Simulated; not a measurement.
## Run report: Si₃H₇ (charge +1), single-point calculation

- system: Si₃H₇, charge +1
- method: RKS wB97M-V/def2-TZVPP

The geometry comes from this level: PBE0-D4/def2-TZVP.

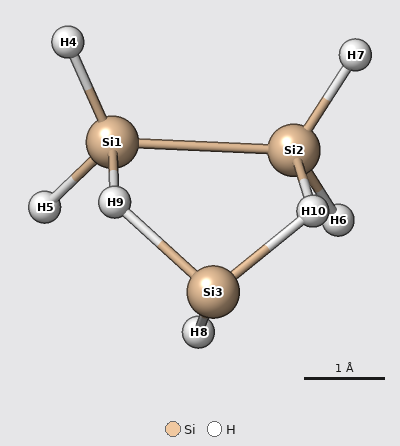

The structure as given in the input (ball-and-stick view, seen at a tilt; atoms are numbered from 1 in the order of the input). Bond lengths as drawn: H–Si 1.47 to 1.69 Å and Si–Si 2.30 Å.

The input
```yaml
crystal:
  periodic: [false, false, false]
  atoms:
    - {symbol: Si, position_ang: [-1.355826, -0.230329, -0.690803]}
    - {symbol: Si, position_ang: [0.409025, 1.177939, -0.234568]}
    - {symbol: Si, position_ang: [0.833515, -1.501092, 0.575516]}
    - {symbol: H, position_ang: [-2.624676, 0.029988, 0.017990]}
    - {symbol: H, position_ang: [-1.429011, -0.871455, -2.014522]}
    - {symbol: H, position_ang: [1.423522, 1.406134, -1.277337]}
    - {symbol: H, position_ang: [0.170967, 2.259857, 0.741602]}
    - {symbol: H, position_ang: [1.049843, -1.291254, -0.914454]}
    - {symbol: H, position_ang: [-0.843871, -1.386278, 0.364107]}
    - {symbol: H, position_ang: [1.084112, 0.150511, 0.860595]}
basis:
  gaussian: {orbitals: def2-TZVPP}
total_charge: 1
hamiltonian: {xc: {name: wB97M-V}}
```

Command:
```bash
dft run in.yaml --threads 2 --pin off --events-out ev --progress --plain --max-ram 4352MiB
```

What the program printed
```
Functional definition: wB97M-V
  name "wB97M-V"
  cite "Mardirossian & Head-Gordon, J. Chem. Phys. 144, 214110 (2016) doi:10.1063/1.4952647"
  cite "Becke, J. Chem. Phys. 107, 8554 (1997) doi:10.1063/1.475007"
  cite "Vydrov & Van Voorhis, J. Chem. Phys. 133, 244103 (2010) doi:10.1063/1.3521275"
  # Of w^i u^j: cxij and so on, Table III.
  parameter omega = 0.3/bohr
  parameter cx = 0.15
  parameter cx01 = 1.007
  parameter cx10 = 0.259
  parameter css00 = 0.443
  parameter css04 = -1.437
  parameter css10 = -4.535
  parameter css20 = -3.390
  parameter css43 = 4.278
  parameter cos00 = 1.000
  parameter cos10 = 1.358
  parameter cos20 = 2.924
  parameter cos21 = -8.812
  parameter cos60 = -1.390
  parameter cos61 = 9.142
  parameter b = 6.0
  parameter c = 0.01
  gx(w, u) = 1 - cx + cx01*u + cx10*w
  gss(w, u) = css00 + css04*u^4 + css10*w + css20*w^2 + css43*w^4*u^3
  gos(w, u) = cos00 + cos10*w + (cos20 + cos21*u)*w^2 + (cos60 + cos61*u)*w^6
  exchange = spin_sum(e_x_unif_sr(omega)*gx(b97_w, b97_u_x)) + cx*exact_x_sr(omega) + exact_x_lr(omega)
  correlation = spin_sum(e_c_pw_mod_same_spin*gss(b97_w, b97_u_same))
      + integral(e_c_pw_mod_opposite_spin*gos(b97_w_opposite, b97_u_opposite)) + vv10(b, c)
1286 factors; their error is unknown
303 factors; integrals over basis functions are off by at most 1.1e-5 eV
mean field evaluation 1: about -23734.9394 eV, gradient 1.6e1 eV
mean field evaluation 2: about -23735.7421 eV, gradient 9.6e0 eV
mean field evaluation 4: about -23735.9923 eV, gradient 5.1e-1 eV
mean field evaluation 8: about -23736.0081 eV, gradient 2.3e-1 eV
mean field evaluation 16: about -23736.0082 eV, gradient 2.8e-5 eV
mean field -23736.00815739 eV, -872.2822109400 hartree, gradient 2.8e-5 eV, S^2 0.000000; 0 other end points of the search recorded, 0 dependent functions left out
reference -23736.00821420 eV, -872.2822130277 hartree; 24, 24 occupied and 200, 200 virtual orbitals, 1286 factors
Total energy: -23736.00821420 eV, -872.2822130277 hartree
```

Summary

```json
{"quantity": "outcome", "value": "converged"}
{"quantity": "total energy", "value": "−23736.0082 eV"}
{"quantity": "SCF solution under orbital rotations", "value": "stable"}
{"quantity": "hardware", "value": "2 threads of Intel Xeon, 15 GiB of memory available, shared host"}
{"quantity": "wall time", "value": "7.5 s (CPU time 14 s)"}
{"quantity": "peak memory", "value": "0.58 GiB"}
```
